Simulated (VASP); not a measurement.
# Electron bands of GaCuSe₂, by element

GaCuSe₂, tetragonal, space group I4̄2d (No. 122); a = 5.594 Å and c = 11.102 Å. A PBE calculation with spin–orbit coupling by VASP (5 × 5 × 5 k-points). The size of the dots shows how much of each state lies on each element, as shares of the weight projected on atoms.

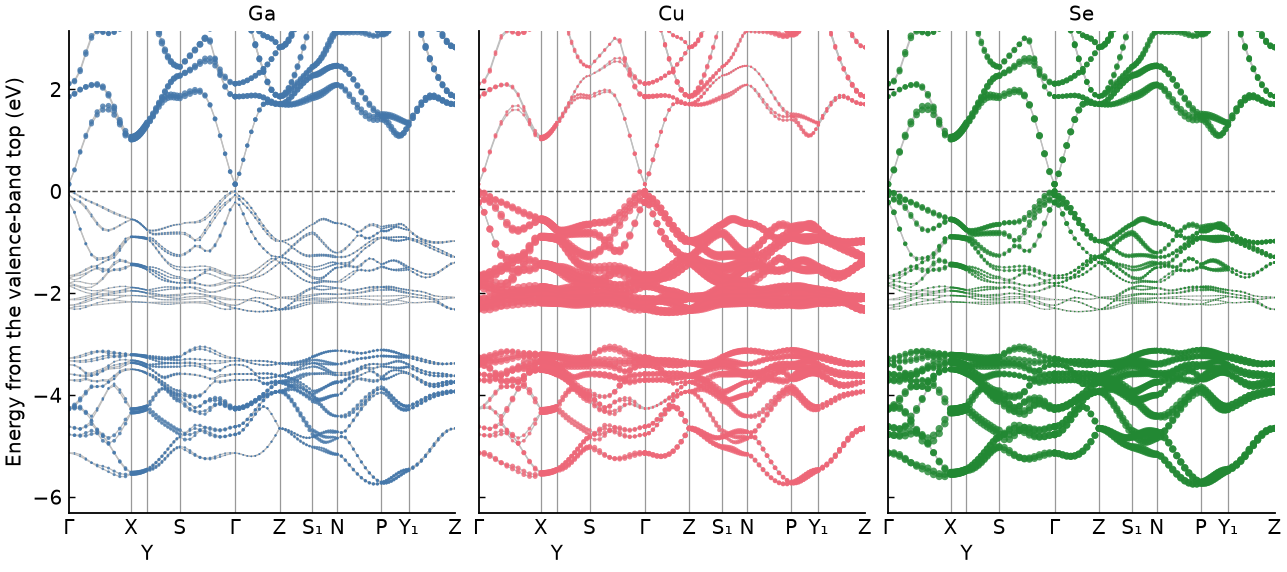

At the valence-band top, at Γ, 52 % of the weight lies on Cu, 44 % on Se and 4 % on Ga. At the conduction-band bottom, at Γ, 49 % of the weight lies on Se, 33 % on Ga and 18 % on Cu. Both band edges lie at Γ on this path. The gap is 0.14 eV and direct on this path, to within 0.01 eV. PBE as a rule gives too small a gap, so the measured one is probably larger.

Measured cost: 36 min on 4 MPI ranks of AMD EPYC 7R43 (Zen 3), shared host (VASP, SCF and bands, PBE+D3(BJ), spin-orbit, GaCuSe2, 8 atoms, k-mesh 5×5×5, cutoff 400 eV).
